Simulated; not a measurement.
# GeH2 (singlet): one geometry, many settings at distance Ge1–H3 = 1.421 Å

What do other methods and options give for GeH2 (singlet) at this geometry, and how long do they take?

Program: an electronic-structure code, Gaussian basis. Level of theory: the settings change from run to run. These are calculated values, not measurements.

17 further runs of the same task are left out: 1 for a mislabelled method, 13 that didn't finish, 3 set aside as unsound or not needed.

## (1) The system

The geometry derives from a PBE0/def2-TZVP stationary point (not a proven minimum). One bond is set to the value named and the two fragments are kept rigid. No spin-orbit coupling is included. The filled d shell of Ge may be among the frozen orbitals whatever the setting's name suggests; the logs give the count.

3 atoms, charge 0, spin multiplicity 1.

Atoms are counted from 1 here; the program's logs count them from 0.

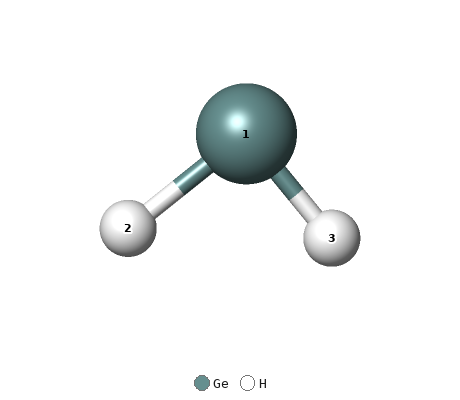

The structure; germanium teal, hydrogen white; atoms are numbered from 1 in the order of the file.

## (2) MP2 on RHF/cc-pVDZ

in.yaml

```yaml
crystal:
  periodic: [false, false, false]
  atoms:
    - {symbol: Ge, position_ang: [0.000000, -0.028622, 0.001662]}
    - {symbol: H, position_ang: [0.000000, 1.092228, -1.131826]}
    - {symbol: H, position_ang: [0.000000, 0.970522, 1.012083]}
basis:
  gaussian: {orbitals: cc-pVDZ}
magnetization: {spin_polarized: false}
correlation: {method: mp2, electrons: outside_noble_gas}
output: {forces: true}
```

On the command line:

```
$ dft run in.yaml --threads 1 --pin off --events-out ev --progress --plain --max-ram 2393MiB
```

Standard output:

```text
Functional definition: HF
  name "HF"
  cite "Fock, Z. Phys. 61, 126 (1930) doi:10.1007/BF01340294"
  parent pbe
  exchange = exact_x
  correlation = 0
414 factors; integrals over basis functions are off by at most 9.9e-4 eV
mean field evaluation 1: about -56502.3798 eV, gradient 6.9e0 eV
mean field evaluation 2: about -56502.3814 eV, gradient 6.9e0 eV
mean field evaluation 4: about -56502.6481 eV, gradient 4.3e-1 eV
mean field evaluation 8: about -56502.6503 eV, gradient 1.0e-6 eV
mean field -56502.65028408 eV, -2076.4340990679 hartree, gradient 2.4e-6 eV, S^2 0.000000; 0 other end points of the search recorded, 0 dependent functions left out; unrestricted orbitals would lower it
mean field evaluation 16: about -56502.6923 eV, gradient 5.5e-2 eV
14 core orbitals not correlated: weight in the atoms' cores, before any rotation towards them, 0.999 or more for the frozen orbitals, at most 0.001 for the correlated occupied ones
reference -56502.65028408 eV, -2076.4340990679 hartree; 3, 3 occupied and 20, 20 virtual orbitals, 414 factors
second order -2.26515916 eV of doubles, -0.00000000 eV of singles
the calculation of the forces begins
Total energy: -56504.91544323 eV, -2076.5173421315 hartree
Atom 0 at     0.000000    -0.028622     0.001662 Å, force     0.000000    -2.349927    -2.583944 eV/Å
Atom 1 at     0.000000     1.092228    -1.131826 Å, force    -0.000000    -0.093736    -0.052240 eV/Å
Atom 2 at     0.000000     0.970522     1.012083 Å, force    -0.000000     2.443663     2.636184 eV/Å
Dipole moment:     0.000000     0.050448     0.072752 e Å
```

Run time: 0.54 s. Hardware: 1 thread of Intel Xeon Platinum 8488C, shared host.

## (3) BCCD(T)/cc-pVDZ

in.yaml: that of step 2 with these lines changed.

```diff
@@ -8,4 +8,4 @@
   gaussian: {orbitals: cc-pVDZ}
-magnetization: {spin_polarized: false}
-correlation: {method: mp2, electrons: outside_noble_gas}
-output: {forces: true}
+magnetization: {spin_polarized: true, initial_magnetization: 0}
+hamiltonian: {xc: {name: B3LYP}}
+correlation: {method: bccd_t, electrons: valence}
```

The command is unchanged.

Standard output:

```text
Functional definition: B3LYP
  name "B3LYP"
  cite "Stephens, Devlin, Chabalowski & Frisch, J. Phys. Chem. 98, 11623 (1994) doi:10.1021/j100096a001"
  cite "Becke, Phys. Rev. A 38, 3098 (1988) doi:10.1103/PhysRevA.38.3098"
  cite "Lee, Yang & Parr, Phys. Rev. B 37, 785 (1988) doi:10.1103/PhysRevB.37.785"
  cite "Vosko, Wilk & Nusair, Can. J. Phys. 58, 1200 (1980) doi:10.1139/p80-159"
  parameter a0 = 0.2
  parameter ax = 0.72
  parameter ac = 0.81
  exchange = (1 - a0 - ax)*slater_x + ax*b88_x + a0*exact_x
  correlation = (1 - ac)*vwn_rpa_c + ac*lyp_c
414 factors; integrals over basis functions are off by at most 9.9e-4 eV
mean field evaluation 1: about -56549.0503 eV, gradient 6.7e0 eV
mean field evaluation 2: about -56549.0622 eV, gradient 6.6e0 eV
mean field evaluation 4: about -56549.4175 eV, gradient 5.7e-1 eV
mean field evaluation 8: about -56549.4210 eV, gradient 2.8e-3 eV
mean field evaluation 16: about -56549.2874 eV, gradient 9.2e-1 eV
mean field -56549.42102339 eV, -2078.1528920354 hartree, gradient 3.0e-6 eV, S^2 0.000000; 2 other end points of the search recorded, 0 dependent functions left out
9 core orbitals not correlated: weight in the atoms' cores, before any rotation towards them, 1.000 or more for the frozen orbitals, at most 0.000 for the correlated occupied ones
reference -56502.33516056 eV, -2076.4225184921 hartree; 8, 8 occupied and 20, 20 virtual orbitals, 414 factors
second order -2.95653099 eV of doubles, -0.24728021 eV of singles
cycle   1  -3.54274977 eV  change   -3.4e-1 eV  update   5.7e-2
cycle   2  -3.72024374 eV  change   -1.8e-1 eV  update   2.2e-2
cycle   3  -3.74690128 eV  change   -2.7e-2 eV  update   9.1e-3
cycle   4  -3.74780120 eV  change   -9.0e-4 eV  update   3.8e-3
cycle   5  -3.74795599 eV  change   -1.5e-4 eV  update   1.1e-3
cycle   6  -3.74777141 eV  change    1.8e-4 eV  update   3.0e-4
cycle   7  -3.74784214 eV  change   -7.1e-5 eV  update   9.3e-5
cycle   8  -3.74784808 eV  change   -5.9e-6 eV  update   2.4e-5
cycle   9  -3.74783570 eV  change    1.2e-5 eV  update   6.8e-6
perturbative correction -0.08501417 eV, -0.0031242130 hartree
Total energy: -56506.16801042 eV, -2076.5633731268 hartree
```

Wall time 2.4 s (1 thread of Intel Xeon Platinum 8488C, shared host).

From the report: ⟨S²⟩ of the determinant 0.000 (pure singlet: 0.00); correlation -3.8328 eV; largest double amplitude 0.10.

## (4) CCSD(T) on RHF/def2-SVPD

in.yaml

```yaml
crystal:
  periodic: [false, false, false]
  atoms:
    - {symbol: Ge, position_ang: [0.000000, -0.028622, 0.001662]}
    - {symbol: H, position_ang: [0.000000, 1.092228, -1.131826]}
    - {symbol: H, position_ang: [0.000000, 0.970522, 1.012083]}
basis:
  gaussian: {orbitals: def2-SVPD}
magnetization: {spin_polarized: false}
correlation: {method: ccsd_t, electrons: valence}
scf: {lower_state_search: off}
output: {forces: true}
```

Launched as before.

Standard output:

```text
Functional definition: HF
  name "HF"
  cite "Fock, Z. Phys. 61, 126 (1930) doi:10.1007/BF01340294"
  parent pbe
  exchange = exact_x
  correlation = 0
these checks for a lower state are left out or cut short: starts, cluster_reference, orbital_swaps, neighbouring_geometries, increment
529 factors; integrals over basis functions are off by at most 1.0e-3 eV
mean field evaluation 1: about -56496.0633 eV, gradient 7.3e0 eV
mean field evaluation 2: about -56496.0735 eV, gradient 7.4e0 eV
mean field evaluation 4: about -56496.3626 eV, gradient 1.3e0 eV
mean field evaluation 8: about -56496.3662 eV, gradient 5.2e-4 eV
mean field -56496.36624321 eV, -2076.2031648254 hartree, gradient 2.9e-6 eV, S^2 0.000000; 0 other end points of the search recorded, 0 dependent functions left out; unrestricted orbitals would lower it
9 core orbitals not correlated: weight in the atoms' cores, before any rotation towards them, 1.000 or more for the frozen orbitals, at most 0.000 for the correlated occupied ones
reference -56496.36624321 eV, -2076.2031648254 hartree; 8, 8 occupied and 37, 37 virtual orbitals, 529 factors
second order -6.06603875 eV of doubles, -0.00000000 eV of singles
cycle   1  -6.12867268 eV  change   -6.3e-2 eV  update   7.1e-2
cycle   2  -6.42500513 eV  change   -3.0e-1 eV  update   2.7e-2
cycle   3  -6.45324046 eV  change   -2.8e-2 eV  update   1.3e-2
cycle   4  -6.45197026 eV  change    1.3e-3 eV  update   4.4e-3
cycle   5  -6.45412394 eV  change   -2.2e-3 eV  update   1.3e-3
cycle   6  -6.45369845 eV  change    4.3e-4 eV  update   5.1e-4
cycle   7  -6.45362471 eV  change    7.4e-5 eV  update   1.7e-4
cycle   8  -6.45372778 eV  change   -1.0e-4 eV  update   5.5e-5
cycle   9  -6.45372010 eV  change    7.7e-6 eV  update   1.7e-5
cycle  10  -6.45371396 eV  change    6.1e-6 eV  update   5.1e-6
cycle  11  -6.45371500 eV  change   -1.0e-6 eV  update   1.5e-6
perturbative correction -0.17053846 eV, -0.0062671729 hartree
the calculation of the forces begins
Total energy: -56502.99049667 eV, -2076.4466016499 hartree
Atom 0 at     0.000000    -0.028622     0.001662 Å, force     0.000000    -2.193116    -2.482893 eV/Å
Atom 1 at     0.000000     1.092228    -1.131826 Å, force     0.000000    -0.123365    -0.002562 eV/Å
Atom 2 at     0.000000     0.970522     1.012083 Å, force     0.000000     2.316481     2.485454 eV/Å
Dipole moment:    -0.000000     0.033752     0.070325 e Å
Checks for a lower state left out: starts, cluster_reference, orbital_swaps, neighbouring_geometries, increment
```

It took 3.4 s on 1 thread of Intel Xeon Platinum 8488C, shared host.

From the report: correlation -6.6243 eV; T1 0.010; largest double amplitude 0.10.

## (5) CASSCF(4,2)/6-31G*

in.yaml

```yaml
crystal:
  periodic: [false, false, false]
  atoms:
    - {symbol: Ge, position_ang: [0.000000, -0.028622, 0.001662]}
    - {symbol: H, position_ang: [0.000000, 1.092228, -1.131826]}
    - {symbol: H, position_ang: [0.000000, 0.970522, 1.012083]}
basis:
  gaussian: {orbitals: "6-31G*"}
hamiltonian: {pseudopotentials: {relativity: none}}
correlation: {active_space: {window: {electrons: 4, orbitals: 2}}}
accuracy: high
```

Launched as before.

Standard output:

```text
Functional definition: HF
  name "HF"
  cite "Fock, Z. Phys. 61, 126 (1930) doi:10.1007/BF01340294"
  parent pbe
  exchange = exact_x
  correlation = 0
645 factors; integrals over basis functions are off by at most 2.9e-9 eV
mean field evaluation 1: about -56495.3495 eV, gradient 6.7e0 eV
mean field evaluation 2: about -56495.3624 eV, gradient 6.7e0 eV
mean field evaluation 4: about -56495.6084 eV, gradient 1.2e0 eV
mean field evaluation 8: about -56495.6102 eV, gradient 6.8e-4 eV
mean field -56495.61015478 eV, -2076.1753790881 hartree, gradient 8.3e-9 eV, S^2 0.000000; 0 other end points of the search recorded, 0 dependent functions left out
reference -56495.61015478 eV, -2076.1753790881 hartree; 17, 17 occupied and 22, 22 virtual orbitals, 645 factors
state -56495.61015478 eV, -2076.1753790881 hartree
Total energy: -56495.61015478 eV, -2076.1753790881 hartree
```

It took 3.1 s on 1 thread of Intel Xeon Platinum 8488C, shared host.

From the report: 1 determinant; active occupations 2.00, 2.00. With so small a space the active step adds no correlation: the energy is the mean field's.

## (6) MRCISD+Q(relaxed)(2,5)/cc-pVDZ

in.yaml

```yaml
crystal:
  periodic: [false, false, false]
  atoms:
    - {symbol: Ge, position_ang: [0.000000, -0.028622, 0.001662]}
    - {symbol: H, position_ang: [0.000000, 1.092228, -1.131826]}
    - {symbol: H, position_ang: [0.000000, 0.970522, 1.012083]}
basis:
  gaussian: {orbitals: cc-pVDZ}
correlation: {method: fic_mrcisd_q_relaxed, electrons: outside_noble_gas, active_space: {window: {electrons: 2, orbitals: 5}}}
```

Launched as before.

Standard output:

```text
Functional definition: HF
  name "HF"
  cite "Fock, Z. Phys. 61, 126 (1930) doi:10.1007/BF01340294"
  parent pbe
  exchange = exact_x
  correlation = 0
414 factors; integrals over basis functions are off by at most 9.9e-4 eV
mean field evaluation 1: about -56502.3798 eV, gradient 6.9e0 eV
mean field evaluation 2: about -56502.3814 eV, gradient 6.9e0 eV
mean field evaluation 4: about -56502.6481 eV, gradient 4.3e-1 eV
mean field evaluation 8: about -56502.6503 eV, gradient 1.0e-6 eV
mean field -56502.65028408 eV, -2076.4340990679 hartree, gradient 2.4e-6 eV, S^2 0.000000; 0 other end points of the search recorded, 0 dependent functions left out; unrestricted orbitals would lower it
reference -56502.65028408 eV, -2076.4340990679 hartree; 17, 17 occupied and 20, 20 virtual orbitals, 414 factors
state -56503.46080661 eV, -2076.4638852217 hartree
contracted CI cycle   1: correlation 0.00000000 eV, 0.0000000000 hartree, residual 1.09e1 eV
contracted CI cycle   2: correlation -2.03669303 eV, -0.0748470884 hartree, residual 1.99e0 eV
contracted CI cycle   3: correlation -2.12546073 eV, -0.0781092413 hartree, residual 7.63e-1 eV
contracted CI cycle   4: correlation -2.13894834 eV, -0.0786049017 hartree, residual 3.33e-1 eV
contracted CI cycle   5: correlation -2.14192703 eV, -0.0787143664 hartree, residual 1.19e-1 eV
contracted CI cycle   6: correlation -2.14228294 eV, -0.0787274458 hartree, residual 3.66e-2 eV
contracted CI cycle   7: correlation -2.14231603 eV, -0.0787286622 hartree, residual 1.22e-2 eV
contracted CI cycle   8: correlation -2.14231984 eV, -0.0787288020 hartree, residual 4.37e-3 eV
contracted CI cycle   9: correlation -2.14232039 eV, -0.0787288222 hartree, residual 1.96e-3 eV
contracted CI cycle  10: correlation -2.14232051 eV, -0.0787288267 hartree, residual 9.97e-4 eV
state -56503.46080661 eV, -2076.4638852217 hartree; corrected -56505.70843433 eV, -2076.5464840168 hartree
Total energy: -56505.70843433 eV, -2076.5464840168 hartree
```

Wall time 1.5 s (1 thread of Intel Xeon Platinum 8488C, shared host).

From the report: 17 determinants; active occupations 1.92, 0.06, 0.02, 0.01, 0.00.

[end of part 1 of 2]
